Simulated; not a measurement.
Run report: C, single-point calculation

The run: single-point calculation of C (8 atoms in the cell). Method and program: DFT PBE, scalar-relativistic, plane waves, PAW, no spin polarisation.

The structure derives from an entry of the Crystallography Open Database.

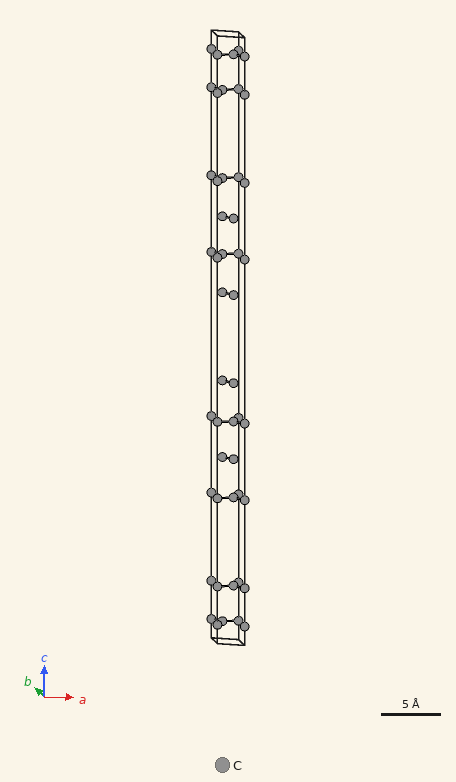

Figure 1. The input geometry (ball-and-stick view of the cell 3 times as large as that of the calculation, set on its symmetry axes, seen slightly off an axis). An atom can appear more than once, as a periodic image.

Input file
```yaml
crystal:
  lattice:
    - [1.2299994602, 0.7101405194, 17.83333]
    - [-1.2299994602, 0.7101405194, 17.83333]
    - [0.0, -1.4202810389, 17.83333]
  atoms:
    - { symbol: C, position: [0.239, 0.239, 0.239] }
    - { symbol: C, position: [0.761, 0.761, 0.761] }
    - { symbol: C, position: [0.094, 0.094, 0.094] }
    - { symbol: C, position: [0.906, 0.906, 0.906] }
    - { symbol: C, position: [0.031, 0.031, 0.031] }
    - { symbol: C, position: [0.969, 0.969, 0.969] }
    - { symbol: C, position: [0.365, 0.365, 0.365] }
    - { symbol: C, position: [0.635, 0.635, 0.635] }
basis:
  ecutwfc: 420
kpoints:
  mp_grid: { grid: [12, 12, 12] }
hamiltonian:
  xc: pbe
scf:
  occupations: { method: gaussian, width: 0.1 }
output:
  forces: true
  stress: true
  eigenvalues: true
```

Launch command:
```bash
dft run input.yaml --threads 1 --pin off --max-ram 2560MiB --backend cpu --events-out ev --progress --plain --runs-dir out
```

What the program printed
```
basis.fft_grid_basis auto: the FFT boxes are laid along the combinations [[1, 0, -1], [0, 1, -1], [0, 0, 1]] of the cell's own vectors, 2.460, 2.460 and 17.890 Å long. The dense box has 18×18×120 points. Along the cell's own vectors, as sized, it would have 120×120×120, 44.44 times as many. Of the 12 symmetry operations that the crystal satisfies within crystal.symmetry.tolerance (time reversal apart; of a slab, those that keep its plane) the dense box along the cell's own vectors carries 12, and the one as laid loses 8 of those. basis.fft_grid_basis: typed keeps the cell's own vectors: state it where this run's energies or levels are differenced outside the engine with another run's, or held beside a run that keeps those vectors.
Engine: dft, aarch64-unknown-linux-gnu
Pseudopotentials: kind: paw
Pseudopotential: C, paw, valence charge 4, recommended cutoff 420 eV (normal), C.paw
Functional definition: PBE
  parameter kappa = 0.804
  parameter beta = 0.06672455060314922
  exchange = pbe_x(kappa = kappa, mu = beta*pi^2/3)
  correlation = pbe_c(beta = beta)
Crystal: 8 atoms, lattice volume = 93.462 Å³
Basis set: ecut = 420 eV, 1769 PW (Γ), FFT grids on a1−a3, a2−a3, a3, exchange–correlation on 36×36×240 points (8 copies of the dense FFT grid, shifted against one another)
Bands: 24, of which v1, the nominal top of the filled ones, is band 16 counted from 1 (15 counted from 0)
Symmetry: 12 space group operations
Space group: R-3m (ITA 166), of the structure as read, at distance tolerance 4.5e-5 Å
k-points: 189 of 1728
Non-local potential: C, projectors of the file, l = 0: 2, l = 1: 2, l = 2: 1
PAW form: soft (Blöchl's): semilocal exchange-correlation on the pseudo side does not see the compensation charge
PAW one-centre angular grid: C, 110 points (default); XC on 64 Gauss nodes
Initial density: superposition of atomic densities (neutral atoms: chi_scale 0, normalization atom), corrected by the library's trained network
Initial wavefunctions: pseudopotential atomic-orbital guess
Functional: x = pbe(κ = 0.804, μ = 0.2195149727645171), c = pbe(β = 0.06672455060314922)
SCF iter   1: F=—  HF=-2007.415867 eV  |F-HF|=—  |Δ(HF+E_count)|=         —  Δρ=2.72e-3  dr2=7.81e-3  ethr=1.77e-3  ⟨swp⟩=6.9  Hψ=23796  notcnv=0  defer=17
preconditioner: auto → LDOS  [metal: Δε(μ)=0.043 eV  Ē_g=15.508 eV  σ=0.100 eV  W_gap=0.24  n_scr=12 (ndim 8)  ℏωp=21.7 eV  f_vac=0.252  D(μ)=0.61/eV (n_scr^D=6)  β→1.0]
SCF iter   2: F=—  HF=-2007.417347 eV  |F-HF|=—  |Δ(HF+E_count)|=   1.48e-3  Δρ=9.49e-4  dr2=1.97e-3  ethr=2.44e-5  ⟨swp⟩=2.0  Hψ=9487  notcnv=0  defer=266
SCF iter   3: F=—  HF=-2007.416896 eV  |F-HF|=—  |Δ(HF+E_count)|=   4.51e-4  Δρ=4.50e-4  dr2=4.50e-4  ethr=6.16e-6  ⟨swp⟩=2.4  Hψ=7370  notcnv=0  defer=266
SCF iter   4: F=—  HF=-2007.416813 eV  |F-HF|=—  |Δ(HF+E_count)|=   8.32e-5  Δρ=8.65e-5  dr2=1.56e-5  ethr=1.41e-6  ⟨swp⟩=2.2  Hψ=5752  notcnv=0  defer=266
SCF iter   5: F=—  HF=-2007.416853 eV  |F-HF|=—  |Δ(HF+E_count)|=   4.03e-5  Δρ=5.54e-5  dr2=3.39e-6  ethr=4.88e-8  ⟨swp⟩=2.3  Hψ=7225  notcnv=0  defer=259
SCF iter   6: F=-2007.416853 eV  HF=-2007.416853 eV  |F-HF|=1.43e-7  |Δ(HF+E_count)|=   6.94e-7  Δρ=7.51e-6  dr2=4.22e-8  ethr=3.13e-10  ⟨swp⟩=10.8  Hψ=28250  notcnv=0
SCF 1 converged in 6 iterations: F = -2007.416853 eV  dr2 = 4.22e-8
  greatest PAW one-centre occupation: 0.674 electrons in one spin orbital (limit 2), on the C atom at site 5 (counted from 0), in its partial waves of l = 0
```

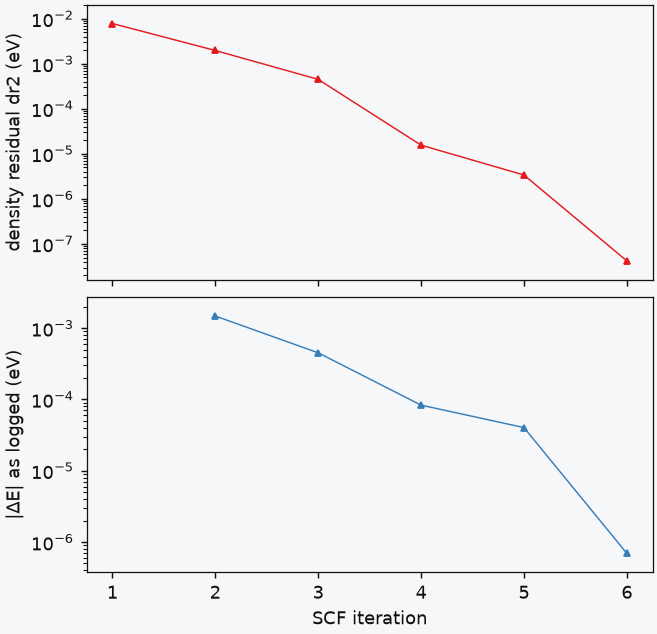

Figure 2. Convergence of the self-consistent field: density residual dr2 and size of the energy change against the SCF iteration. The residual falls at every step.

```
SCF converged after 6 iterations
Free energy (F): -2007.416853 eV
Harris-Foulkes:  -2007.416853 eV  (|F-HF|=1.43e-7)
Internal energy: -2007.413703 eV  (E = F + TS)
E sigma→0 (E₀):  -2007.415278 eV
Entropy (-TS):   -0.003150 eV (-0.394 meV/atom)
Fermi energy:    4.236096 eV
--- Per-component energies (eV) ---
  E_band       = -157.159780
  E_kinetic    = 728.733677
  E_local      = -4948.191108  (includes V_loc(G=0)·N_el)
  E_nonlocal   = 218.782551
  E_hartree    = 2187.045718
  E_xc         = -384.425447
  E_vxc        = -475.995417  (∫ρ·V_xc dr)
  E_paw        = -794.884108  (= ΣΔE_a)
  E_vpaw       = -54.588741  (= ΣTr[D̂ρ^β])
  E_aug_tail   = 0.000060  (compensation charges beyond the density's cutoff)
  E_ewald      = 985.524954
  E_smearing   = -0.003150  (= −TS)
  E_closure    = -0.000000  (closes the sum)
  Σ components = -2007.416853   (vs F -2007.416853, Δ=0.00e0)
--- Forces (eV/Å), atoms counted from 1 ---
  atom   1  C      0.00000000    -0.00000000     0.23428433
  atom   2  C     -0.00000000     0.00000000    -0.23428433
  atom   3  C      0.00000000    -0.00000000     0.34126779
  atom   4  C     -0.00000000     0.00000000    -0.34126779
  atom   5  C     -0.00000000    -0.00000000     0.60080837
  atom   6  C      0.00000000     0.00000000    -0.60080837
  atom   7  C      0.00000000     0.00000000    -0.59335635
  atom   8  C     -0.00000000    -0.00000000     0.59335635
  max |Σ_I F_I| component: 1.11e-16 eV/Å
--- Stress (GPa, compression-positive) ---
        2.312721      -0.000000       0.000000
       -0.000000       2.312721       0.000000
        0.000000       0.000000       1.796914
  P = ⅓ Tr σ = 2.1408 GPa (21.408 kbar)
--- Band table (eV; the first three rows and the last of 189) ---
  k-point 0: bands = ["-15.4350", "-15.3672", "-15.2765", "-15.1935", "-4.1552", "-3.7124", "-3.1251", "-2.5804", "1.2169", "1.2169", "1.2175", "1.2175", "1.2374", "1.2374", "1.2467", "1.2467", "7.4260", "8.6842", "9.2196", "11.5745", "12.4271", "12.6206", "12.6206", "12.6270"]
  k-point 1: bands = ["-15.2691", "-15.2021", "-15.1123", "-15.0301", "-3.9539", "-3.5136", "-2.9300", "-2.3892", "0.5606", "0.5624", "0.5820", "0.5976", "0.8740", "0.8751", "0.8950", "0.9082", "7.6489", "8.8932", "9.4226", "11.7416", "12.5237", "12.6752", "12.7302", "12.7441"]
  k-point 2: bands = ["-14.7732", "-14.7085", "-14.6215", "-14.5415", "-3.3545", "-2.9225", "-2.3508", "-1.8240", "-1.0936", "-1.0856", "-1.0621", "-1.0361", "0.0719", "0.0745", "0.0952", "0.1128", "8.3169", "9.5171", "10.0271", "12.1914", "12.5420", "12.5961", "12.7224", "12.7449"]
  k-point 188: bands = ["-15.4350", "-15.3672", "-15.2765", "-15.1935", "-4.1551", "-3.7129", "-3.1244", "-2.5803", "1.2171", "1.2171", "1.2172", "1.2172", "1.2376", "1.2376", "1.2467", "1.2467", "7.4818", "8.3516", "9.8808", "10.6989", "12.6207", "12.6207", "12.6261", "12.6261"]
```

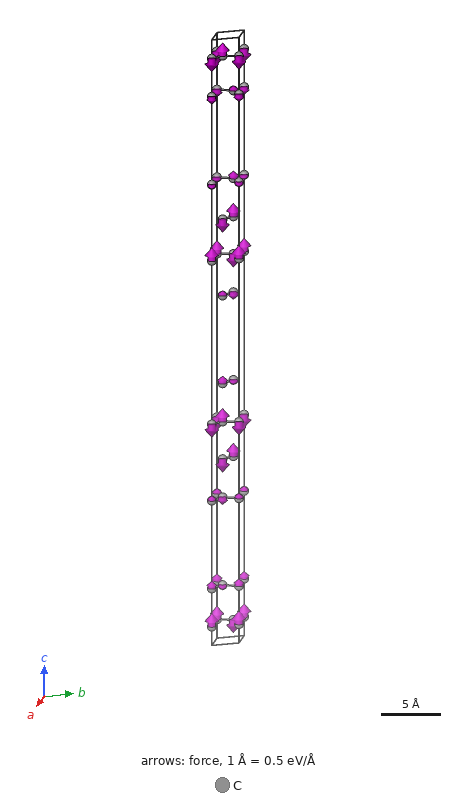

Figure 3. Forces on the atoms as pink arrows (ball-and-stick view of the cell 3 times as large as that of the calculation, set on its symmetry axes, seen slightly off an axis). The largest act on C5, C6 (0.60 eV/Å); C7, C8 (0.59 eV/Å); C3, C4 (0.34 eV/Å); C1, C2 (0.23 eV/Å). Atoms are counted from 1 in the order of the input and aren't labelled in the picture. The geometry is not a stationary point of this energy.

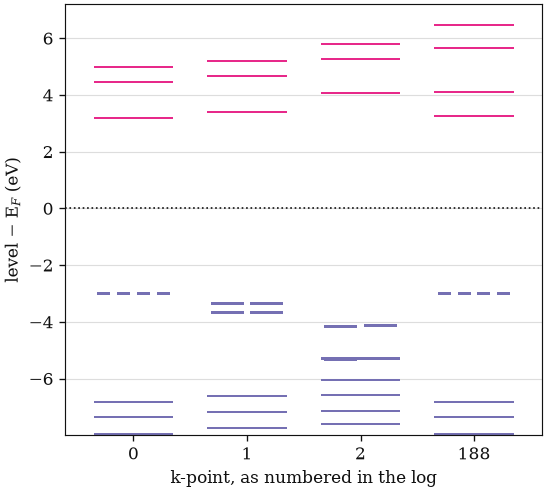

Figure 4. Kohn–Sham levels near the Fermi level (dotted) at the few k-points that the log prints; levels within 0.02 eV of each other stand side by side. Among these points the highest filled and lowest empty levels are 6.18 eV apart; the gap on the full mesh, 0.02 eV, has an edge at a point that isn't printed.

Key numbers

| quantity | value |
| --- | --- |
| outcome | converged |
| space group (tolerance 0.01 Å) | R-3m (166) |
| electrons treated | 32 |
| free energy | −2007.4169 eV |
| Fermi energy | 4.236 eV |
| gap on the k-point mesh | 0.02 eV |
| pressure | 2.14 GPa |
| largest force (length of the vector) | 0.601 eV/Å |
| hardware | 1 thread of Arm Neoverse V2, 24 GiB of memory available, shared host |
| wall time | 22 s |
| peak memory | 0.54 GiB |
